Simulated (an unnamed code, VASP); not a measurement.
# PbS (Galena): VASP beside the unnamed code

One calculation is typed for both programs; each brings its own data sets and cutoff. How far apart do they land?

Calculated with the unnamed code; plane waves, with VASP 6.6.1 beside it; single point at LDA.

The database entry behind the starting cell differs from later determinations by our own check (about 0.1 % short), so it need not match the best structure at ambient conditions.

### Step 1. The structure

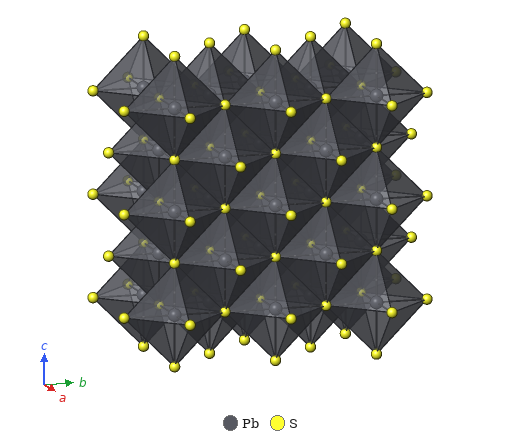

The cell as given, slightly off an axis (lead dark grey, sulfur yellow). 1×2×2 cells are drawn. This picture shows the conventional cell, with its axes. Some periodic images of atoms are drawn too.

Coordinates:

```
Pb S
1.0
     0.00000    2.96575    2.96575
     2.96575    0.00000    2.96575
     2.96575    2.96575    0.00000
Pb S
1 1
Direct
  0.00000 0.00000 0.00000
  0.50000 0.50000 0.50000
```

### Step 2. VASP: single point, LDA

A single point gives forces, pressure and levels at one fixed geometry, so differences don't come from the geometry; what else differs is listed under the comparison.

Lines of VASP's logs that name or quote its potential files are left out.

The input, INCAR:

```
SYSTEM = PbS
PREC = Accurate
ENCUT = 400
EDIFF = 1E-07
NELM = 100
ISMEAR = 0
SIGMA = 0.01
LREAL = .FALSE.
ALGO = Normal
GGA = CA
NBANDS = 16
LORBIT = 11
LWAVE = .FALSE.
LCHARG = .FALSE.
KPAR = 2
```

The input, POSCAR:

```
PbS
1.0
    0.0000000000      2.9657500000      2.9657500000
    2.9657500000      0.0000000000      2.9657500000
    2.9657500000      2.9657500000      0.0000000000
Pb S
1 1
Direct
    0.0000000000      0.0000000000      0.0000000000
    0.5000000000      0.5000000000      0.5000000000
```

The input, KPOINTS:

```
Automatic mesh
0
Gamma
9 9 9
0 0 0
```

PAW data sets: Pb_d and S (PBE family, release 64).

On the command line:

```console
$ mpirun -np 2 vasp_std
```

Numbers of over 12 decimals in the logs are rounded to 6 here.

The log of the run:

```text
[banner, memory and clock lines left out]
running    2 mpi-ranks, on    1 nodes
 distrk:  each k-point on    1 cores,    2 groups
 distr:  one band on    1 cores,    1 groups

 POSCAR found type information on POSCAR PbS
 POSCAR found :  2 types and       2 ions
|                                                                             |
|               ----> ADVICE to this user running VASP <----                  |
|                                                                             |
|     You enforced a specific xc type in the INCAR file but a different       |
|     [... a line on the potential file left out ...]
|     I HOPE YOU KNOW WHAT YOU ARE DOING!                                     |
|                                                                             |

 LDA part: xc-table for (Slater(with rela. corr.)+CA(PZ))
 , standard interpolation
 POSCAR, INCAR and KPOINTS ok, starting setup
 FFT: planning ... GRIDC
 FFT: planning ... GRID_SOFT
 FFT: planning ... GRID
 WAVECAR not read
 entering main loop
       N       E                     dE             d eps       ncg     rms          rms(c)
DAV:   1     0.146244734482E+03    0.14624E+03   -0.84210E+03  1120   0.108E+03
DAV:   2     0.881657479208E-01   -0.14616E+03   -0.14173E+03  1216   0.301E+02
DAV:   3    -0.102528902356E+02   -0.10341E+02   -0.10302E+02  1456   0.855E+01
DAV:   4    -0.104696984005E+02   -0.21681E+00   -0.21672E+00  1384   0.150E+01
DAV:   5    -0.104790998330E+02   -0.94014E-02   -0.94012E-02  1680   0.276E+00    0.404E+00
DAV:   6    -0.100412956161E+02    0.43780E+00   -0.14014E+00  1760   0.994E+00    0.252E+00
DAV:   7    -0.100372530995E+02    0.40425E-02   -0.10606E-01  1464   0.196E+00    0.140E+00
DAV:   8    -0.100348747214E+02    0.23784E-02   -0.10318E-02  1384   0.849E-01    0.156E-01
DAV:   9    -0.100345323527E+02    0.34237E-03   -0.20878E-03  1744   0.304E-01    0.616E-02
DAV:  10    -0.100345591924E+02   -0.26840E-04   -0.13329E-04  1464   0.119E-01    0.153E-02
DAV:  11    -0.100345595635E+02   -0.37110E-06   -0.60905E-06  1560   0.211E-02    0.554E-03
DAV:  12    -0.100345596348E+02   -0.71308E-07   -0.59354E-07  1616   0.886E-03
   1 F= -.10034560E+02 E0= -.10034560E+02  d E =-.147257E-11
```

Parts of OUTCAR (step 2):

```text
ion  position               nearest neighbor table
   1  0.000  0.000  0.000-   2 2.97   2 2.97   2 2.97   2 2.97   2 2.97   2 2.97
   2  0.500  0.500  0.500-   1 2.97   1 2.97   1 2.97   1 2.97   1 2.97   1 2.97

  LATTYP: Found a face centered cubic cell.
 ALAT       =     5.9315000000

 Subroutine GETGRP returns: Found 48 space group operations
 (whereof 48 operations were pure point group operations)

The static configuration has the point symmetry O_h .

 Found     35 irreducible k-points:

   k-points           NKPTS =     35   k-points in BZ     NKDIM =     35   number of bands    NBANDS=     16

   dimension x,y,z NGX =    28 NGY =   28 NGZ =   28
   dimension x,y,z NGXF=    56 NGYF=   56 NGZF=   56

   ENCUT  =  400.0 eV  29.40 Ry    5.42 a.u.   6.84  6.84  6.84*2*pi/ulx,y,z

   NELECT =      20.0000    total number of electrons

 k-points in reciprocal lattice and weights: Automatic mesh
   0.00000000  0.00000000  0.00000000       0.001
   0.11111111  0.00000000  0.00000000       0.011
   0.22222222  0.00000000  0.00000000       0.011
   0.33333333  0.00000000  0.00000000       0.011
   0.44444444  0.00000000  0.00000000       0.011
   0.11111111  0.11111111  0.00000000       0.008
   0.22222222  0.11111111  0.00000000       0.033
   0.33333333  0.11111111  0.00000000       0.033
   0.44444444  0.11111111  0.00000000       0.033
[...]
-0.33333333  0.44444444  0.11111111       0.033
  -0.33333333  0.44444444  0.22222222       0.033

 average (electrostatic) potential at core
       1 -91.4796       2 -85.5335

 E-fermi :   5.3670

 k-point     1 :       0.0000    0.0000    0.0000
  band No.  band energies     occupation
    ...
      6      -8.0351      2.00000
      7      -0.5457      2.00000
      8       3.3794      2.00000
      9       3.3794      2.00000
     10       3.3794      2.00000
     11      10.6133      0.00000
     12      10.6133      0.00000
     13      10.6133      0.00000
     14      12.2096      0.00000
     15      12.2096      0.00000
    ...

 k-point     2 :       0.1111    0.0000    0.0000
  band No.  band energies     occupation
    ...
      6      -7.9267      2.00000
      7      -0.9110      2.00000
      8       3.4135      2.00000
      9       3.4135      2.00000
     10       3.6489      2.00000
     11       9.5869      0.00000
     12       9.9783      0.00000
     13       9.9783      0.00000
     14      12.1237      0.00000
     15      12.5123      0.00000
    ...

 k-point     3 :       0.2222    0.0000    0.0000
  band No.  band energies     occupation
    ...
      6      -7.6187      2.00000
      7      -1.7433      2.00000
      8       3.5125      2.00000
      9       3.5125      2.00000
     10       4.2097      2.00000
     11       8.1061      0.00000
     12       8.8989      0.00000
     13       8.8989      0.00000
     14      12.1715      0.00000
     15      13.2113      0.00000
    ...

  Total       -0.7895169     -0.7895169     -0.7895169      0.0000000      0.0000000      0.0000000
  in kB      -24.2459045    -24.2459045    -24.2459045      0.0000000      0.0000000      0.0000000
  external PRESSURE =     -24.2459045 kB  Pullay stress =       0.0000000 kB

  energy-cutoff  :      400.00
  volume of cell :       52.17
      direct lattice vectors                 reciprocal lattice vectors
     0.000000000  2.965750000  2.965750000    -0.168591419  0.168591419  0.168591419
     2.965750000  0.000000000  2.965750000     0.168591419 -0.168591419  0.168591419
     2.965750000  2.965750000  0.000000000     0.168591419  0.168591419 -0.168591419

 POSITION                                       TOTAL-FORCE (eV/Angst)
 -----------------------------------------------------------------------------------
      0.00000      0.00000      0.00000        -0.000000     -0.000000     -0.000000
      2.96575      2.96575      2.96575         0.000000      0.000000      0.000000
 -----------------------------------------------------------------------------------
    total drift:                                0.000000      0.000000      0.000000

  FREE ENERGIE OF THE ION-ELECTRON SYSTEM (eV)
  ---------------------------------------------------
  free  energy   TOTEN  =       -10.0345596348 eV

  energy  without entropy=      -10.0345596348  energy(sigma->0) =      -10.03455963

 total charge
# of ion       s       p       d       tot
------------------------------------------
    1        1.469   0.523   9.844  11.836
    2        1.343   2.294   0.000   3.637
--------------------------------------------------
tot          2.812   2.817   9.844  15.473

[... 3 further parts left out ...]
```

The run ends at a pressure of -2.42 GPa.

### Step 3. The unnamed code: single point, LDA

The unnamed code runs on its default PAW (the set named soft_2) files.

The same cell, functional (in two slightly different forms), mesh and smearing now go to the unnamed code, which takes its cutoff from its data sets.

The input, input.yaml:

```yaml
crystal:
  lattice:
    - [0.0, 2.96575, 2.96575]
    - [2.96575, 0.0, 2.96575]
    - [2.96575, 2.96575, 0.0]
  atoms:
    - { symbol: Pb, position: [0.0, 0.0, 0.0] }
    - { symbol: S, position: [0.5, 0.5, 0.5] }
hamiltonian:
  xc: lda
  pseudopotentials: { kind: paw }
kpoints:
  mp_grid: { grid: [9, 9, 9] }
scf:
  occupations: { method: gaussian, width: 0.01 }
  n_extra_bands: 4
output:
  forces: true
  stress: true
  eigenvalues: true
  write_density: true
  write_potential: true
  elf: true
  volumetric_format: npy
```

On the command line:

```console
$ dft run input.yaml --threads 2 --pin off --max-ram 4608MiB --backend cpu --events-out ev --progress --plain --runs-dir out
```

The log of the run:

```text
scf.n_extra_bands = 4 over 10 filled bands (N_el = 20.0): the run solves 14 bands
Engine: dft, aarch64-unknown-linux-gnu
Pseudopotentials: kind: paw
Pseudopotential: Pb, paw, valence charge 14, recommended cutoff 420 eV (normal), Pb.paw
Pseudopotential: S, paw, valence charge 6, recommended cutoff 420 eV (normal), S.paw
Functional definition: SPW92
  exchange = slater_x
  correlation = pw_c
Crystal: 2 atoms, lattice volume = 52.172 Å³
Basis set: ecut = 420 eV, 965 PW (Γ)
Bands: 14, of which v1, the nominal top of the filled ones, is band 10 counted from 1 (9 counted from 0)
Symmetry: 48 space group operations
Space group: Fm-3m (ITA 225), of the structure as read, at distance tolerance 3.7e-5 Å
k-points: 35 of 729
Non-local potential: Pb, projectors of the file, l = 0: 2, l = 1: 2, l = 2: 2, l = 3: 2
Non-local potential: S, projectors of the file, l = 0: 2, l = 1: 2, l = 2: 2
PAW form: soft (Blöchl's): semilocal exchange-correlation on the pseudo side does not see the compensation charge
PAW frozen core: Pb, regenerated for the run's functional, and the local potential with it (the file was generated under x = pbe(κ = 0.804, μ = 0.219515), c = pbe(β = 0.066725))
PAW frozen core: S, regenerated for the run's functional, and the local potential with it (the file was generated under x = pbe(κ = 0.804, μ = 0.219515), c = pbe(β = 0.066725))
PAW one-centre angular grid: Pb, 590 points (default); XC on 64 Gauss nodes
PAW one-centre angular grid: S, 110 points (default); XC on 64 Gauss nodes
Initial density: superposition of atomic densities (neutral atoms: chi_scale 0, normalization atom), corrected by the library's trained network
Initial wavefunctions: pseudopotential atomic-orbital guess
Functional: x = slater, c = lda
SCF iter   1: F=—  HF=-12472.944864 eV  |F-HF|=—  |Δ(HF+E_count)|=         —  Δρ=5.56e-3  dr2=2.22e-2  ethr=1.77e-3  ⟨swp⟩=6.3  Hψ=2958  notcnv=0
preconditioner: auto → none  [insulator: Δε(μ)=0.666 eV  Ē_g=15.282 eV  σ=0.010 eV  W_gap=1.00  n_scr=14 (ndim 8)  ℏωp=23.0 eV  f_vac=0.000  D(μ)=0.00/eV (n_scr^D=0)  ε∞_Penn≈3.3]
SCF iter   2: F=—  HF=-12472.937808 eV  |F-HF|=—  |Δ(HF+E_count)|=   7.06e-3  Δρ=2.52e-3  dr2=4.98e-3  ethr=1.11e-4  ⟨swp⟩=2.1  Hψ=905  notcnv=0
SCF iter   3: F=—  HF=-12472.936322 eV  |F-HF|=—  |Δ(HF+E_count)|=   1.49e-3  Δρ=2.58e-4  dr2=3.82e-5  ethr=2.49e-5  ⟨swp⟩=2.2  Hψ=688  notcnv=0
SCF iter   4: F=—  HF=-12472.936317 eV  |F-HF|=—  |Δ(HF+E_count)|=   5.15e-6  Δρ=5.35e-5  dr2=1.18e-6  ethr=1.91e-7  ⟨swp⟩=3.0  Hψ=857  notcnv=0
SCF iter   5: F=—  HF=-12472.936316 eV  |F-HF|=—  |Δ(HF+E_count)|=   3.92e-7  Δρ=1.78e-5  dr2=1.59e-7  ethr=5.92e-9  ⟨swp⟩=2.0  Hψ=840  notcnv=0
SCF iter   6: F=-12472.936316 eV  HF=-12472.936316 eV  |F-HF|=3.77e-10  |Δ(HF+E_count)|=   5.34e-8  Δρ=2.15e-6  dr2=1.32e-9  ethr=5.00e-10  ⟨swp⟩=9.1  Hψ=3460  notcnv=0
SCF 1 converged in 6 iterations: F = -12472.936316 eV  dr2 = 1.32e-9
  greatest PAW one-centre occupation: 0.982 electrons in one spin orbital (limit 2), on the Pb atom at site 0 (counted from 0), in its partial waves of l = 2
SCF converged after 6 iterations
Free energy (F): -12472.936316 eV
Harris-Foulkes:  -12472.936316 eV  (|F-HF|=3.77e-10)
Internal energy: -12472.936316 eV  (E = F + TS)
E sigma→0 (E₀):  -12472.936316 eV
Fermi energy:    8.251338 eV
--- Per-component energies (eV) ---
  E_band       = -60.755109
  E_kinetic    = 393.928427
  E_local      = -1226.246405  (includes V_loc(G=0)·N_el)
  E_nonlocal   = 383.619023
  E_hartree    = 473.741946
  E_xc         = -315.720510
  E_vxc        = -221.514541  (∫ρ·V_xc dr)
  E_paw        = -10668.977928  (= ΣΔE_a)
  E_vpaw       = -338.025438  (= ΣTr[D̂ρ^β])
  E_aug_tail   = 0.000049  (compensation charges beyond the density's cutoff)
  E_ewald      = -1513.356403
  E_core_change = 0.075484  (= ΣΔE_core)
  E_smearing   = -0.000000  (= −TS)
  E_closure    = -0.000000  (closes the sum)
  Σ components = -12472.936316   (vs F -12472.936316, Δ=0.00e0)
--- Forces (eV/Å), atoms counted from 1 ---
  atom   1  Pb    -0.00000000     0.00000000    -0.00000000
  atom   2  S      0.00000000     0.00000000     0.00000000
  max |Σ_I F_I| component: 5.75e-30 eV/Å
--- Stress (GPa, compression-positive) ---
       -2.610617      -0.000000      -0.000000
       -0.000000      -2.610617       0.000000
       -0.000000       0.000000      -2.610617
  P = ⅓ Tr σ = -2.6106 GPa (-26.106 kbar)
--- Band table (eV; the first three rows and the last of 35) ---
  k-point 0: bands = [... 6 lower, 2.0031, 5.9817, 5.9817, 5.9817, 13.2014, 13.2014, 13.2014, 14.7637]
  k-point 1: bands = [... 6 lower, 1.6437, 6.0156, 6.0156, 6.2453, 12.1719, 12.5623, 12.5623, 14.6971]
  k-point 2: bands = [... 6 lower, 0.8207, 6.1140, 6.1140, 6.7970, 10.6913, 11.4824, 11.4824, 14.7533]
  k-point 34: bands = [... 6 lower, 0.0118, 3.7633, 3.8673, 7.0241, 10.2258, 12.5316, 12.7152, 15.6889]
```

Run time: 1.8 s. Hardware: 2 threads of Arm Neoverse N1, shared host; peak memory 0.31 GiB; 3.3 s of CPU time.

In the SCF lines HF is the Harris–Foulkes energy and dr2 the Hartree energy of the density residual, in eV; the loop may stop once dr2 is under the threshold and the program's other checks hold. Hψ counts applications of the Hamiltonian.

The run ends at a pressure of -2.61 GPa.

### Step 4. Differences

Known differences besides the PAW data sets themselves: the two LDA forms differ slightly; the cutoff is 420 eV in the unnamed code and 400 eV in VASP; the unnamed code makes its cores anew for this functional, VASP keeps those of its PBE data sets. Total energies have different zeros and are not compared.

Compared:

```
              quantity  unnamed  VASP  difference
        pressure (GPa)   -2.61  -2.42       -0.19
gap on the k mesh (eV)   0.697  0.688      +0.009
```

### Step 5. Results

```
difference in gap on the k mesh (single point, LDA) : 0.0085 eV
```

What this shows: The difference in gap on the k mesh is 0.0085 eV (single point, LDA), within the 0.08 eV picked in this series as the mark of a large difference. Differences of this kind measure data sets and numerical settings, not the functional's error against experiment.

[Lines on the potential files, build, host, timing and source positions are cut from VASP's logs without a mark.]

[Logs are printed without paths, hosts, clocks, repeated set-up lines and the standing remarks that a program may print on its own settings, such as how far it seeks lower states.]

[Hosts, paths, dates, database ids (printed as entryN), source tags and the programs' standing remarks are cut or masked in the printed files.]
